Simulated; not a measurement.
# Single-point calculation of SnCl2

The run: single-point calculation of SnCl2, multiplicity 3. Method and program: UKS PBE-D4/def2-TZVP.

The geometry comes from this level: PBE0-D4/def2-TZVP.

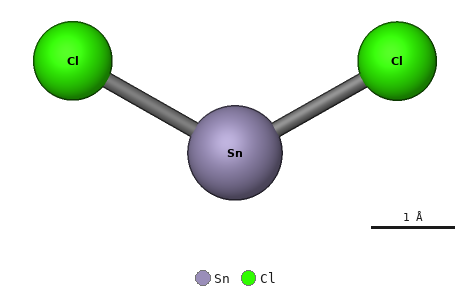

The input geometry (ball-and-stick view, seen at a tilt). Sticks mark near contacts. Bond lengths as drawn: Cl–Sn 2.27 Å.

### Input
```yaml
crystal:
  periodic: [false, false, false]
  atoms:
    - {symbol: Sn, position_ang: [-0.704726, -0.063968, -0.257797]}
    - {symbol: Cl, position_ang: [-0.136712, 1.705685, 1.050580]}
    - {symbol: Cl, position_ang: [0.841438, -1.641717, -0.792783]}
basis:
  gaussian: {orbitals: def2-TZVP, initial_orbitals: start.molden}
magnetization: {spin_polarized: true, initial_magnetization: 2}
hamiltonian: {xc: pbe, dispersion: d4}
scf: {omitted_lower_state_checks: [starts]}
output: {orbitals: {seedname: orbitals}}
```

Hardware: 4 threads of Arm Neoverse V1, 95 GiB of memory available, shared host.

Launch command:
```bash
dft run in.yaml --threads 4 --pin off --events-out ev --progress --plain --max-ram 3916MiB
```

### The program's output
```
Functional definition: PBE
  name "PBE"
  cite "Perdew, Burke & Ernzerhof, Phys. Rev. Lett. 77, 3865 (1996) doi:10.1103/PhysRevLett.77.3865"
  parent pbe
  parameter kappa = 0.804
  parameter beta = 0.06672455060314922
  exchange = pbe_x(kappa = kappa, mu = beta*pi^2/3)
  correlation = pbe_c(beta = beta)
these checks for a lower state are left out or cut short: starts
900 factors; their error is unknown
mean field evaluation 1: about -30867.5764 eV, gradient 8.4e0 eV
mean field evaluation 2: about -30867.6718 eV, gradient 1.7e-1 eV
mean field evaluation 4: about -30867.6693 eV, gradient 4.8e-2 eV
mean field evaluation 8: about -30867.6693 eV, gradient 2.3e-5 eV
mean field -30867.66934298 eV, -1134.3659254967 hartree, gradient 2.3e-5 eV, S^2 2.002364; 0 other end points of the search recorded, 0 dependent functions left out
reference -30867.66938405 eV, -1134.3659270061 hartree; 29, 27 occupied and 95, 97 virtual orbitals, 900 factors
Total energy: -30867.76857593 eV, -1134.3695722402 hartree
Checks for a lower state left out: starts
```

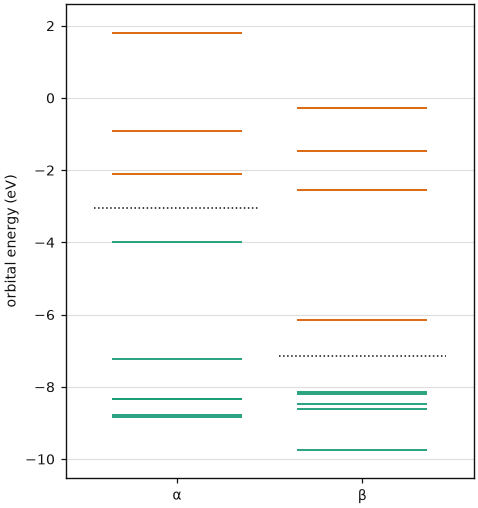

Orbital energies near the frontier for α and β spins; the dotted line parts filled from empty levels, and levels within 0.02 eV of each other stand side by side. α: highest filled −3.98 eV, lowest empty −2.11 eV, 1.87 eV apart; β: highest filled −8.14 eV, lowest empty −6.16 eV, 1.98 eV apart.

### Results in brief

| quantity | value |
| --- | --- |
| outcome | converged |
| total energy | −30867.7686 eV |
| mean-field energy | −30867.6694 eV |
| dispersion energy | −0.0992 eV |
| ⟨S²⟩ | 2.002 |
| SCF solution under orbital rotations | stable |
| HOMO (either spin) | −3.98 eV |
| LUMO (either spin) | −6.16 eV |
| wall time | 1.5 s (CPU time 5.2 s) |
| peak memory | 0.29 GiB |
